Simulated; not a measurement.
# Real and imaginary parts of ε for CdS

Greenockite (CdS) in the hexagonal space group P6₃mc, a = 4.150 Å and c = 6.737 Å. The response was computed with r²SCAN, from independent transitions between the bands, on a mesh of 9 × 9 × 5 k-points with the bands interpolated in between, with Gaussian lines of 0.17 eV full width.

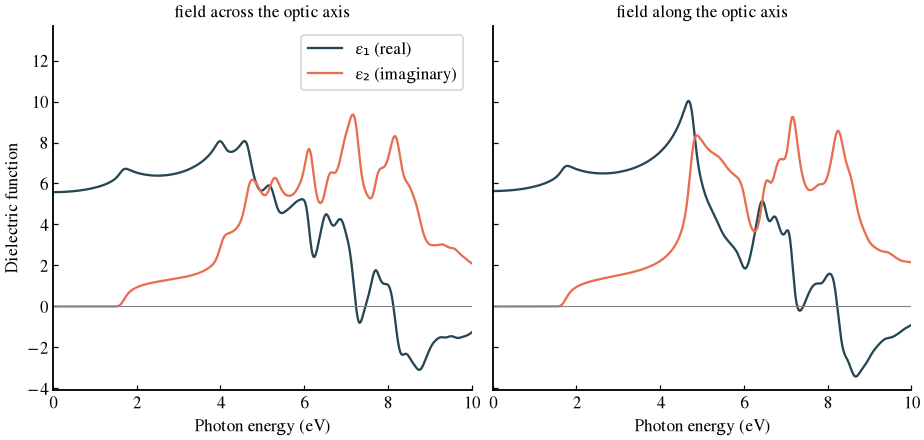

With the ions held still, the dielectric constant at zero frequency is 5.58 with the field across the optic axis; its root, 2.36, is the refractive index between the lattice vibrations and the gap. ε₂ is largest at 7.2 eV, where it reaches 9.36, with further clear peaks at 5.3, 6.1 and 8.2 eV. ε₁ first turns negative at 7.2 eV. With the field along the optic axis, ε₁ starts from 5.63 (an index of 2.37). ε₂ is largest at 7.2 eV, where it reaches 9.25, with further clear peaks at 4.9 and 8.2 eV. The smallest vertical gap is 1.66 eV; what little ε₂ shows below it comes from the line width.

Excitons are missing, so measured absorption is stronger near its onset. Local fields are left out too. The gap of r²SCAN is as a rule too small: direct transitions that show just above it here may need more energy in the real crystal.

Run time: 64 s on 4 threads of Arm Neoverse V2, shared host (SCF, optical response and bands, r2SCAN, CdS, 4 atoms, k-mesh 6×6×4, cutoff 500 eV, dense mesh 9×9×5).
